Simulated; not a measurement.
# Na₂S: band edges and thermopower

Na₂S (space group Fm3̄m, No. 225), a = 6.547 Å. Bands from Quantum ESPRESSO (PBEsol, 14 × 14 × 14 k-points) were interpolated to a fine mesh. Transport follows from them with one relaxation time τ for all states and with bands that stay as they are when carriers are added.

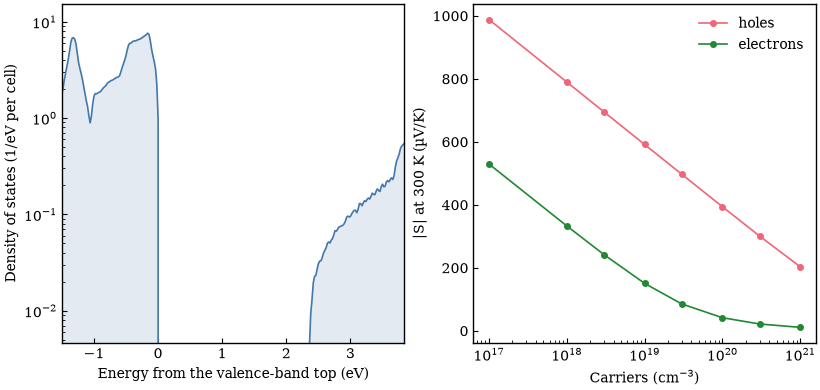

The computed gap is 2.36 eV; gaps from PBEsol are as a rule too small. Within 0.3 eV of the edges of the gap the cell has 1.7 states below and 0.0091 above, both spins counted. Where an edge holds more states, the same number of carriers leaves the Fermi level further out of the band, so |S| is larger for holes: 394 against 42 µV/K for electrons at 10²⁰ cm⁻³.

Wall times in the study that this comes from, which may hold more runs than are used here (Na2S, 3 atoms), on shared hosts:

| program | run | level | k-mesh | cutoff | dense mesh | hardware | runs | wall time |
| --- | --- | --- | --- | --- | --- | --- | --- | --- |
| Quantum ESPRESSO's pw.x | SCF | PBEsol | 6×6×6 | 88 Ry | – | 4 MPI ranks of Intel Xeon Platinum 8559C (Emerald Rapids) | 5 | 6.6 to 16 s each |
| Quantum ESPRESSO's pw.x | SCF | PBEsol | 8×8×8 | 88 Ry | – | 4 MPI ranks of Intel Xeon Platinum 8559C (Emerald Rapids) | 1 | 20 s |
| Quantum ESPRESSO's pw.x | states at fixed density | PBEsol | 16×16×16 | 88 Ry | 16×16×16 | 4 MPI ranks of Intel Xeon Platinum 8559C (Emerald Rapids) | 1 | 45 s |
| Quantum ESPRESSO's pw.x | bands at fixed density | PBEsol | – | 88 Ry | – | 4 MPI ranks of Intel Xeon Platinum 8559C (Emerald Rapids) | 7 | 1.9 to 23 s each |
| Quantum ESPRESSO's pw.x | relaxation of atoms | PBEsol | 6×6×6 | 88 Ry | – | 4 MPI ranks of Intel Xeon Platinum 8559C (Emerald Rapids) | 2 | 69 to 86 s each |
| Quantum ESPRESSO's ph.x | phonons by linear response | PBEsol | 8×8×8 | 88 Ry | – | 4 MPI ranks of Intel Xeon Platinum 8559C (Emerald Rapids) | 1 | 6 min |
| Quantum ESPRESSO's dynmat.x | zone-centre modes, IR and Raman | PBEsol | 8×8×8 | 88 Ry | – | 1 thread of Intel Xeon Platinum 8559C (Emerald Rapids) | 2 | 0.57 to 0.58 s each |
| Quantum ESPRESSO's pw.x | SCF | PBEsol, spin-orbit | 8×8×8 | 88 Ry | – | 4 MPI ranks of Intel Xeon Platinum 8559C (Emerald Rapids) | 1 | 40 s |
| Quantum ESPRESSO's pw.x | states at fixed density | PBEsol, spin-orbit | 12×12×12 | 88 Ry | 12×12×12 | 4 MPI ranks of Intel Xeon Platinum 8559C (Emerald Rapids) | 1 | 61 s |
| Quantum ESPRESSO's pw.x | bands at fixed density | PBEsol, spin-orbit | – | 88 Ry | – | 4 MPI ranks of Intel Xeon Platinum 8559C (Emerald Rapids) | 1 | 68 s |
| Quantum ESPRESSO's pw.x | SCF | PBEsol | 8×8×8 | 45 Ry | – | 4 MPI ranks of Intel Xeon Platinum 8559C (Emerald Rapids) | 1 | 6 s |
| Quantum ESPRESSO's pw.x | states at fixed density | PBEsol | 14×14×14 | 45 Ry | 14×14×14 | 4 MPI ranks of Intel Xeon Platinum 8559C (Emerald Rapids) | 1 | 12 s |
| Quantum ESPRESSO's pw.x | bands at fixed density | PBEsol | – | 45 Ry | – | 4 MPI ranks of Intel Xeon Platinum 8559C (Emerald Rapids) | 1 | 9.9 s |

Each time is that of one step. Some steps read the files of earlier runs, which need not all be listed here.

[This study's Quantum ESPRESSO runs used version 7.5.]
